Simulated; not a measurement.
# The GaAs/GaP superlattice along [001]: levels across the interface, part 3 of 3

How do the two sides of the GaAs/GaP superlattice along [001] line up?

DFT, LDA, plane-wave PAW, default files, scalar-relativistic.

So far: The starting structure; Relaxing the atoms; Layer-resolved bands, DOS and potential.

## Step 3: Layer-resolved bands, DOS and potential (continued)

Regions along c: GaAs middle from 3.0 to 7.1 Å, GaP middle from 14.1 to 18.1 Å.

States with weight above 0.08 nearest the zero at M of the zone, within the window kept, -7.3 to 3.6 eV (levels that the program groups as degenerate share a row):

| E (eV) | weight, total | weight, GaAs middle | weight, GaP middle |
| --- | --- | --- | --- |
| -2.96 | 2.00 | 0.47 | 0.26 |
| 1.20 | 2.00 | 0.37 | 0.35 |
| 1.43 | 1.00 | 0.15 | 0.16 |
| 1.43 | 1.00 | 0.21 | 0.21 |
| 2.33 | 2.00 | 0.33 | 0.21 |
| 2.35 | 2.00 | 0.39 | 0.54 |
| 2.58 | 1.00 | 0.12 | 0.12 |
| 2.58 | 1.00 | 0.28 | 0.26 |
| 2.58 | 1.00 | 0.06 | 0.06 |
| 2.58 | 1.00 | 0.29 | 0.28 |

States with weight above 0.08 nearest the zero at Γ of the zone, within the window kept, -7.3 to 3.6 eV (levels that the program groups as degenerate share a row):

| E (eV) | weight, total | weight, GaAs middle | weight, GaP middle |
| --- | --- | --- | --- |
| -1.79 | 2.00 | 0.31 | 0.30 |
| -0.84 | 2.00 | 0.34 | 0.70 |
| -0.72 | 2.00 | 0.28 | 0.11 |
| -0.18 | 1.00 | 0.18 | 0.18 |
| 0.00 | 2.00 | 0.60 | 0.15 |
| 1.10 | 1.00 | 0.17 | 0.20 |
| 1.11 | 1.00 | 0.00 | 0.45 |
| 1.15 | 1.00 | 0.05 | 0.38 |
| 1.39 | 1.00 | 0.15 | 0.07 |
| 1.62 | 1.00 | 0.08 | 0.06 |

The largest force component on a free atom is 0.003 eV/Å, so the atoms are at rest for these settings too.

## Step 4: An end member: GaAs

System of this step: GaAs. The structure is tetragonal, space group I-4m2 (No. 119). Conventional cell: a = 3.854 Å, b = 3.854 Å, c = 5.732 Å, α = 90.00°, β = 90.00°, γ = 90.00°. Nearest to Ga lie 4 As at 2.40 Å. Nearest to As lie 4 Ga at 2.40 Å. Farther neighbours are not listed.

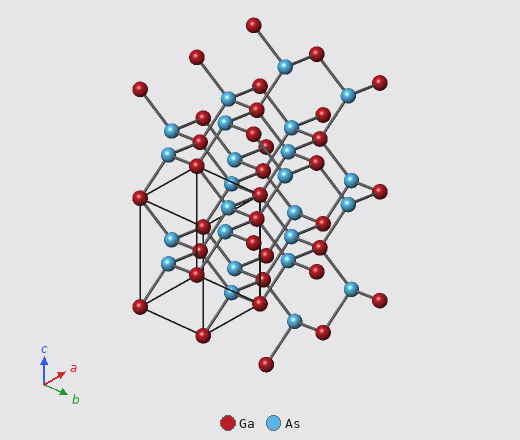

The cell of this step (gallium red, arsenic blue). 2×2×2 cells are drawn. Some periodic images of atoms are drawn too.

The pure end member fixes one end of the scale.

Input file input.yaml:

```yaml
crystal:
  lattice:
    - [3.8540855109, 0.0, 0.0]
    - [0.0, 3.8540855109, 0.0]
    - [0.0, 0.0, 5.7316918994]
  atoms:
    - { symbol: Ga, position: [0.0, 0.0, 0.0] }
    - { symbol: As, position: [0.5, 0.0, 0.25] }
    - { symbol: Ga, position: [0.5, 0.5, 0.5] }
    - { symbol: As, position: [0.0, 0.5, 0.75] }
kpoints:
  mp_grid: { grid: [8, 8, 6] }
scf:
  occupations: { method: fermi_dirac, width: 0.02 }
  n_extra_bands: 8
hamiltonian:
  xc: lda
  pseudopotentials: { kind: paw }
output:
  forces: true
  stress: true
  write_potential: true
  volumetric_format: []
  dos:
    projected: true
    de: 0.05
    e_range: [-30, 12]
    nscf_kmesh: { grid: [12, 12, 8] }
```

On the command line:

```
dft run input.yaml --threads 3 --pin off --max-ram 8192MiB --backend cpu --events-out ev --progress --plain --runs-dir out
```

Numbers of over 12 decimals in the logs are rounded to 6 here.

The log of the run:

```text
[...]
Crystal: 4 atoms, lattice volume = 85.138 Å³
Basis set: ecut = 420 eV, 1691 PW (Γ)
Bands: 36, of which v1, the nominal top of the filled ones, is band 28 counted from 1 (27 counted from 0)
Symmetry: 16 space group operations
[...]
k-points: 60 of 384 (time reversal used)
[...]
SCF iter   1: F=—  HF=-16962.543364 eV  |F-HF|=—  |Δ(HF+E_count)|=         —  Δρ=5.15e-3  dr2=1.30e-2  ethr=1.77e-3  ⟨swp⟩=6.2  Hψ=8094  notcnv=0
[...]
SCF iter   7: F=-16962.537708 eV  HF=-16962.537708 eV  |F-HF|=1.21e-8  |Δ(HF+E_count)|=   6.10e-8  Δρ=3.79e-6  dr2=9.31e-9  ethr=1.79e-10  ⟨swp⟩=11.7  Hψ=14965  notcnv=0
SCF 1 converged in 7 iterations: F = -16962.537708 eV  dr2 = 9.31e-9
[...]
SCF converged after 7 iterations
Free energy (F): -16962.537708 eV
[...]
Internal energy: -16962.537708 eV  (E = F + TS)
E sigma→0 (E₀):  -16962.537708 eV
Fermi energy:    9.123863 eV
[...]
--- Stress (GPa, compression-positive) ---
        3.768682       0.000000       0.000000
        0.000000       3.768682       0.000000
       -0.000000       0.000000       0.128770
  P = ⅓ Tr σ = 2.5554 GPa (25.554 kbar)
--- Band table (eV; the first three rows and the last of 60) ---
  k-point 0: bands = [... 24 lower, 6.0505, 8.4834, 8.8117, 8.8117, 9.4192, 10.1776, 10.5595, 12.3763, ... 4 higher]
  k-point 1: bands = [... 24 lower, 6.1664, 7.2946, 8.4557, 8.4557, 10.2052, 10.5743, 10.8014, 12.1543, ... 4 higher]
  k-point 2: bands = [... 24 lower, 6.5077, 6.5077, 7.7464, 7.7464, 10.4056, 11.3715, 11.4212, 11.8393, ... 4 higher]
  k-point 59: bands = [... 24 lower, 4.8637, 4.8637, 5.0667, 5.0667, 13.0609, 13.0609, 13.1075, 13.1075, ... 4 higher]
```

Run time: 13 s. Hardware: 3 threads of Intel Xeon at 2.80GHz (Skylake/Cascade Lake), shared host; peak memory 0.53 GiB.

Numbers from this step:

- free energy: -16962.5377 eV
- Fermi energy: 9.124 eV
- symmetry operations: 16
- pressure: 2.555 GPa
- gap on the k-mesh: 0.6074 eV
- share of occupied states in no projected shell: 0.002 of the occupied states in the window

The DOS has structure finer than the step of the table below, so its rows give means over 2 eV, whole bins alone (the curve runs from -16.8 to 5.14 eV). Peaks (eV: height): total -15.1: 153; As 4p -6.9: 2.23, -4.1: 1.46, -2.2: 1.80, 2.2: 0.878; Ga 4p -3.0: 0.934, 2.2: 1.09, 4.3: 1.89, 4.8: 1.25; As 4s -15.3: 1.23, -10.8: 1.84, 2.1: 0.397; Ga 4s -11.4: 0.355, -6.9: 2.22, 2.2: 0.749.

The DOS by E, zero at the valence-band maximum; means over each step; values in states/eV/cell:

| E (eV) | total | As 4p | Ga 4p | As 4s | Ga 4s | Ga 3d | As 3d |
| --- | --- | --- | --- | --- | --- | --- | --- |
| -14 | 1.55 | 0.00677 | 0.00358 | 0.0216 | 0.0143 | 1.51 | 6.7e-5 |
| -12 | 1.34 | 0.0476 | 0.277 | 0.734 | 0.227 | 0.0503 | 7.5e-5 |
| -10 | 0.618 | 0.00858 | 0.150 | 0.398 | 0.0301 | 0.0287 | 3.8e-5 |
| -8 | 0.204 | 0.0901 | 0.00922 | 0.00455 | 0.0982 | 5.4e-4 | 7.9e-5 |
| -6 | 1.47 | 0.639 | 0.134 | 0.117 | 0.561 | 0.00720 | 4.9e-4 |
| -4 | 1.61 | 0.914 | 0.509 | 0.0622 | 0.111 | 0.00875 | 4.1e-4 |
| -2 | 2.45 | 1.60 | 0.722 | 0.0331 | 0.0608 | 0.0157 | 6.6e-4 |
| 0 | 0.269 | 0.204 | 0.0550 | 0.00195 | 0.00314 | 0.00264 | 6.2e-5 |
| 2 | 1.93 | 0.483 | 0.619 | 0.235 | 0.419 | 0.00457 | 8.1e-4 |
| 4 | 2.31 | 0.568 | 1.07 | 0.125 | 0.200 | 0.00377 | 0.00110 |

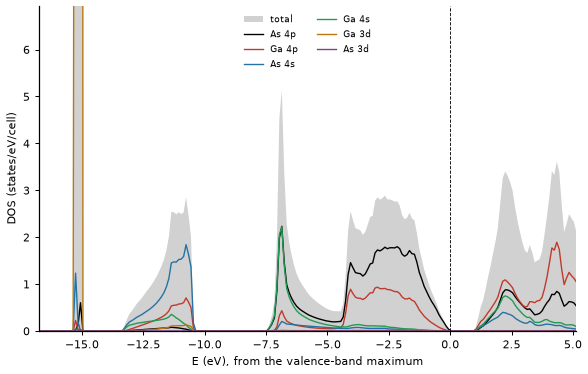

DOS against E. The peaks of deep states run off the scale.

From the valence-band maximum. Table of planar mean, electrostatic potential by z:

| z (Å) | planar mean, electrostatic potential (eV) |
| --- | --- |
| 0.0 | -3.01 |
| 0.5 | -2.88 |
| 1.0 | -1.99 |
| 1.5 | -0.705 |
| 2.0 | -2.55 |
| 2.5 | -2.87 |
| 3.0 | -2.99 |
| 3.5 | -2.92 |
| 4.0 | -1.39 |
| 4.5 | -1.03 |
| 5.0 | -2.89 |
| 5.5 | -2.93 |

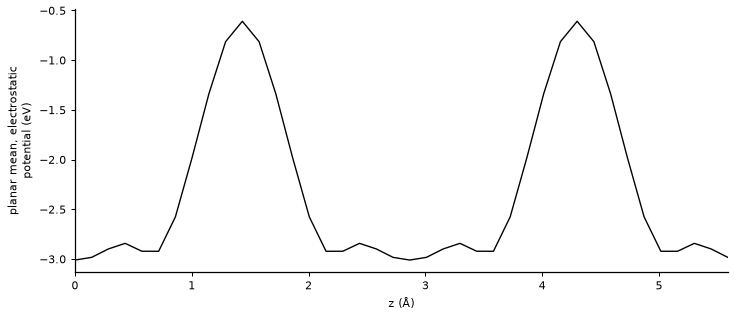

Planar mean, electrostatic potential against z.

Recipe: projected DOS times atomic cross section and asymmetry factor (linear light, 54.7° from the polarisation), occupied states only, Fermi edge at 300 K, a Lorentzian width of 0.05 eV growing by 0.08 eV per eV of binding energy, and a resolution of 0.6 eV. Curves are cut 10 eV under the photon energy, above any shell that the free atom's threshold puts out of reach, or at the lower edge of the window: 11.2 eV at 21.2 eV, 16.8 eV at 60 eV, 16.8 eV at 1486.7 eV and 16.8 eV at 8047.8 eV. Matrix elements of the solid and inelastic losses aren't modelled, nor non-dipole terms, which matter above 3 keV.

Share of each shell in the spectrum's area (%), by photon energy:

| shell | 21.2 eV | 60 eV | 1486.7 eV | 8047.8 eV |
| --- | --- | --- | --- | --- |
| Ga 4s | 0.2 | 0.9 | 3.4 | 18.0 |
| Ga 4p | 11.5 | 0.3 | 2.1 | 3.6 |
| Ga 3d | 0.0 | 95.7 | 77.6 | 21.1 |
| As 4s | 0.1 | 1.6 | 7.0 | 38.6 |
| As 4p | 88.2 | 1.5 | 9.9 | 18.7 |

## Step 5: An end member: GaP

System of this step: GaP. It takes space group I-4m2 (No. 119, tetragonal). The conventional cell has a = 3.854 Å, b = 3.854 Å, c = 5.332 Å, α = 90.00°, β = 90.00°, γ = 90.00°. Nearest to Ga lie 4 P at 2.34 Å. Nearest to P lie 4 Ga at 2.34 Å. Farther neighbours are not listed.

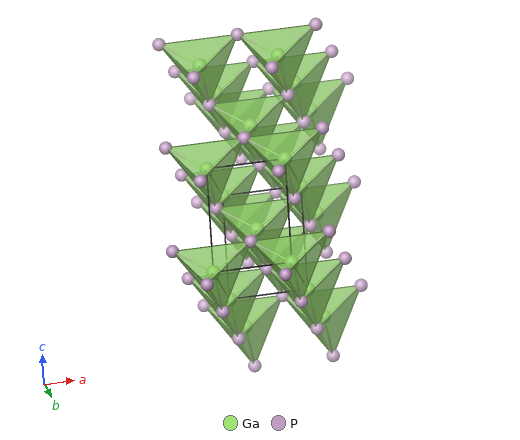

The cell of this step (gallium green, phosphorus pink). 1×2×2 cells are drawn. Some periodic images of atoms are drawn too.

The pure end member fixes one end of the scale.

input.yaml, the sections that differ from step 4:

```yaml
crystal:
  lattice:
    - [3.8540855109, 0.0, 0.0]
    - [0.0, 3.8540855109, 0.0]
    - [0.0, 0.0, 5.3316748434]
  atoms:
    - { symbol: Ga, position: [0.0, 0.0, 0.0] }
    - { symbol: P, position: [0.5, 0.0, 0.25] }
    - { symbol: Ga, position: [0.5, 0.5, 0.5] }
    - { symbol: P, position: [0.0, 0.5, 0.75] }
# kpoints, scf, hamiltonian, output: as in step 4
```

The log of the run:

```text
[...]
Crystal: 4 atoms, lattice volume = 79.197 Å³
Basis set: ecut = 420 eV, 1521 PW (Γ)
Bands: 26, of which v1, the nominal top of the filled ones, is band 18 counted from 1 (17 counted from 0)
Symmetry: 16 space group operations
[...]
k-points: 60 of 384 (time reversal used)
[...]
SCF iter   1: F=—  HF=-8867.539372 eV  |F-HF|=—  |Δ(HF+E_count)|=         —  Δρ=6.51e-3  dr2=3.30e-2  ethr=1.77e-3  ⟨swp⟩=7.3  Hψ=8151  notcnv=0
[...]
SCF iter   7: F=-8867.526522 eV  HF=-8867.526522 eV  |F-HF|=4.13e-9  |Δ(HF+E_count)|=   8.69e-8  Δρ=3.08e-6  dr2=5.38e-9  ethr=2.78e-10  ⟨swp⟩=14.3  Hψ=11095  notcnv=0
SCF 1 converged in 7 iterations: F = -8867.526522 eV  dr2 = 5.38e-9
[...]
SCF converged after 7 iterations
Free energy (F): -8867.526522 eV
[...]
Internal energy: -8867.526522 eV  (E = F + TS)
E sigma→0 (E₀):  -8867.526522 eV
Fermi energy:    7.792013 eV
[...]
--- Stress (GPa, compression-positive) ---
       -1.497183       0.000000      -0.000000
        0.000000      -1.497183       0.000000
        0.000000       0.000000       0.127470
  P = ⅓ Tr σ = -0.9556 GPa (-9.556 kbar)
--- Band table (eV; the first three rows and the last of 60) ---
  k-point 0: bands = [... 14 lower, 4.2332, 7.0804, 7.0804, 7.2027, 8.4737, 8.6383, 8.9096, 10.8736, ... 4 higher]
  k-point 1: bands = [... 14 lower, 4.3563, 6.2968, 6.7293, 6.7293, 8.3953, 9.0534, 9.7340, 10.5476, ... 4 higher]
  k-point 2: bands = [... 14 lower, 4.7176, 4.8907, 6.0097, 6.0097, 8.5687, 9.6779, 9.8502, 10.9039, ... 4 higher]
  k-point 59: bands = [... 14 lower, 3.3957, 3.3957, 3.5346, 3.5346, 11.8567, 11.8567, 12.1403, 12.1403, ... 4 higher]
```

Run time: 9.2 s. Hardware: 3 threads; peak memory 0.45 GiB.

This step gave:

- free energy: -8867.5265 eV
- Fermi energy: 7.792 eV
- pressure: -0.9556 GPa
- gap on the k-mesh: 1.193 eV
- share of occupied states in no projected shell: 0.0026 of the occupied states in the window

Simulated valence spectra by photon energy, shown to 13 eV, since a deeper line would dwarf them at some energies; the 100 % can be that line's tail at the edge; this run's widths, added to any smearing of the DOS itself: Gaussian 0.15 eV, Lorentzian 0.2 eV. Table of intensity by binding energy, zero at the valence-band maximum; values in % of the maximum within 13 eV:

| binding energy (eV) | 21.2 eV | 150 eV | 1486.7 eV | 2984.3 eV | 8047.8 eV |
| --- | --- | --- | --- | --- | --- |
| 0 | 5.12 | 6.49 | 2.71 | 1.71 | 0.823 |
| 2 | 93.1 | 87.1 | 44.2 | 30.9 | 16.6 |
| 4 | 60.6 | 57.0 | 35.4 | 27.9 | 18.2 |
| 6 | 28.8 | 44.0 | 40.9 | 41.5 | 39.0 |
| 8 | 1.53 | 8.67 | 4.26 | 3.24 | 2.40 |
| 10 | 28.5 | 97.7 | 97.3 | 89.9 | 67.8 |
| 12 | - | 59.1 | 40.4 | 35.2 | 28.0 |

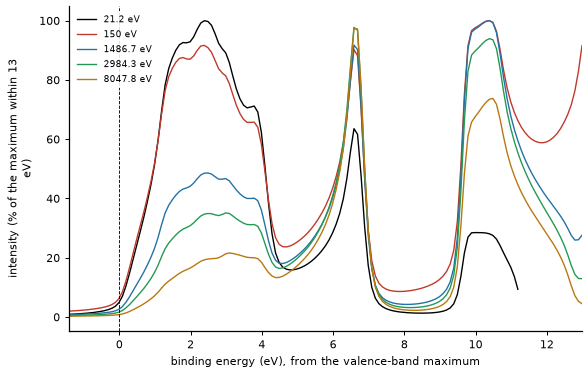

Intensity, plotted against binding energy.

Maxima picked by a test of local sharpness, so broad peaks and shoulders can be missing; peaks within 0.45 eV of a curve's cut are left out. Valence peaks, by row:

| photon energy (eV) | binding energy (eV) | height (% of the maximum within 13 eV) | main shell | its share (%) |
| --- | --- | --- | --- | --- |
| 21.2 | 10.16 | 28.45 | Ga 4p | 63.16 |
| 21.2 | 6.61 | 64.72 | P 3p | 79.84 |
| 21.2 | 3.76 | 71.25 | P 3p | 66.33 |
| 21.2 | 2.41 | 100 | P 3p | 70.62 |
| 150 | 14.76 | 18956 | Ga 3d | 99.92 |
| 150 | 10.36 | 100 | Ga 3d | 46.25 |
| 150 | 6.61 | 91.89 | P 3p | 58.04 |
| 150 | 2.36 | 91.75 | P 3p | 79.64 |
| 150 | 1.76 | 87.6 | P 3p | 80.34 |
| 1487 | 14.76 | 5251 | Ga 3d | 99.73 |
| 1487 | 10.41 | 100 | P 3s | 63.01 |
| 1487 | 6.61 | 93.7 | Ga 4s | 62.16 |
| 1487 | 2.46 | 48.62 | P 3p | 48.79 |
| 2984 | 14.76 | 2127 | Ga 3d | 99.39 |
| 2984 | 10.41 | 93.98 | P 3s | 66.16 |
| 2984 | 6.61 | 100 | Ga 4s | 75.17 |
| 2984 | 3.01 | 35.18 | Ga 4p | 34.46 |
| 2984 | 2.51 | 34.94 | Ga 4p | 37.02 |
| 8048 | 14.76 | 413.5 | Ga 3d | 97.71 |
| 8048 | 10.46 | 73.87 | P 3s | 62.98 |
| 8048 | 6.66 | 100 | Ga 4s | 87.64 |
| 8048 | 3.11 | 21.59 | Ga 4s | 38.72 |

From the valence-band maximum. Table of planar mean, electrostatic potential by z:

| z (Å) | planar mean, electrostatic potential (eV) |
| --- | --- |
| 0.00 | -2.70 |
| 0.44 | -2.65 |
| 0.74 | -3.42 |
| 1.18 | -5.95 |
| 1.63 | -5.22 |
| 1.93 | -3.42 |
| 2.37 | -2.66 |
| 2.81 | -2.69 |
| 3.26 | -2.85 |
| 3.55 | -4.27 |
| 4.00 | -6.20 |
| 4.44 | -4.27 |
| 4.74 | -2.85 |
| 5.18 | -2.69 |

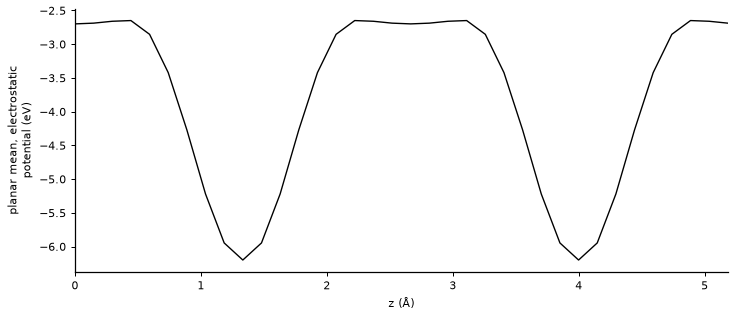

Planar mean, electrostatic potential, plotted against z.

The spectra weight each projected shell by its atomic cross section (Dirac–Hartree–Slater) and angular factor, for unpolarised light with the analyser at 54.7° from the beam. Broadening, on top of any smearing of the DOS itself: a Gaussian of 0.15 eV and a Lorentzian of 0.2 eV plus 0 times the binding energy (full widths), Fermi edge at 300 K. Curves are cut 10 eV under the photon energy, above any shell that the free atom's threshold puts out of reach, or at the lower edge of the window: 11.2 eV at 21.2 eV, 16.4 eV at 150 eV, 16.4 eV at 1486.7 eV, 16.4 eV at 2984.3 eV and 16.4 eV at 8047.8 eV. Dipole terms alone, which is rough above 3 keV; no background, satellites or final-state effects.

Share of each shell in the spectrum's area (%), by photon energy:

| shell | 21.2 eV | 150 eV | 1486.7 eV | 2984.3 eV | 8047.8 eV |
| --- | --- | --- | --- | --- | --- |
| Ga 4s | 0.4 | 0.4 | 3.6 | 9.7 | 30.4 |
| Ga 4p | 29.7 | 0.2 | 2.4 | 4.2 | 6.3 |
| Ga 3d | 0.0 | 95.0 | 85.0 | 70.9 | 36.7 |
| P 3s | 3.6 | 1.2 | 5.7 | 11.5 | 23.6 |
| P 3p | 66.3 | 3.1 | 3.3 | 3.6 | 3.0 |

Cross sections used, in Mb an electron:

| shell | 21.2 eV | 150 eV | 1486.7 eV | 2984.3 eV | 8047.8 eV |
| --- | --- | --- | --- | --- | --- |
| Ga 4s | 0.0091 | 0.022 | 5.8e-4 | 1.5e-4 | 1.6e-5 |
| Ga 4p | 0.35 | 0.0076 | 2.1e-4 | 3.6e-5 | 1.9e-6 |
| Ga 3d | - | 0.57 | 0.0015 | 1.2e-4 | 2.2e-6 |
| P 3s | 0.075 | 0.054 | 7.5e-4 | 1.4e-4 | 1.1e-5 |
| P 3p | 0.40 | 0.052 | 1.6e-4 | 1.6e-5 | 4.8e-7 |

## Step 6: Summary of results

| Property | Result |
| --- | --- |
| valence top of GaP above that of GaAs | -0.40 eV (mean potential over one period in the middle of each side, tied to the strained bulks) |
| gaps of the strained bulks | GaAs 0.61 eV, GaP 1.19 eV |

In words: The valence top of GaP above that of GaAs comes to -0.40 eV. Step by step: the mean potential in the middle of the GaAs side and of the GaP side, each less its bulk's mean potential counted from that bulk's valence top, puts the two valence tops at +0.18 and -0.22 eV on the superlattice's scale. A full set of core levels wasn't obtained in this session. At 21.2 eV the valence spectrum has its highest listed peaks within 10.8 eV at 2.0 eV (As 4p), 2.6 eV (As 4p) and 6.6 eV (As 4p). At 1486.7 eV the valence spectrum has its highest listed peaks within 13 eV at 2.0 eV (As 4p), 2.7 eV (mixed, As 4p leading), 6.7 eV (mixed, Ga 4s leading) and 10.9 eV (mixed, As 4s leading), and the deeper Ga 3d line at 14.9 eV is higher still (without the spin–orbit splitting that a measurement shows). The shell named is the one with most of the intensity, cross sections included, not always the one with most states there. In the main run, from 1486.7 eV towards hard X-rays the As 4s share grows by 16 points, as its cross section falls more slowly with photon energy than those of the shells it gains on. Semilocal functionals put filled localised shells such as Ga 3d too near the top of the filled states. The offset carries the semilocal error of both valence tops and lacks spin–orbit coupling, and each side is only a few planes thick. Semilocal gaps are too small as a rule.

[Logs are printed without paths, hosts, clocks, repeated set-up lines and the standing remarks that a program may print on its own settings, such as how far it seeks lower states.]

[Hosts, paths, dates, database ids (printed as entryN), source tags and the programs' standing remarks are cut or masked in the printed files.]

[Maps of the electrostatic potential energy from the program leave out the sawtooth potential of an applied field or a dipole correction, so their vacuum need not be flat; work functions include it.]
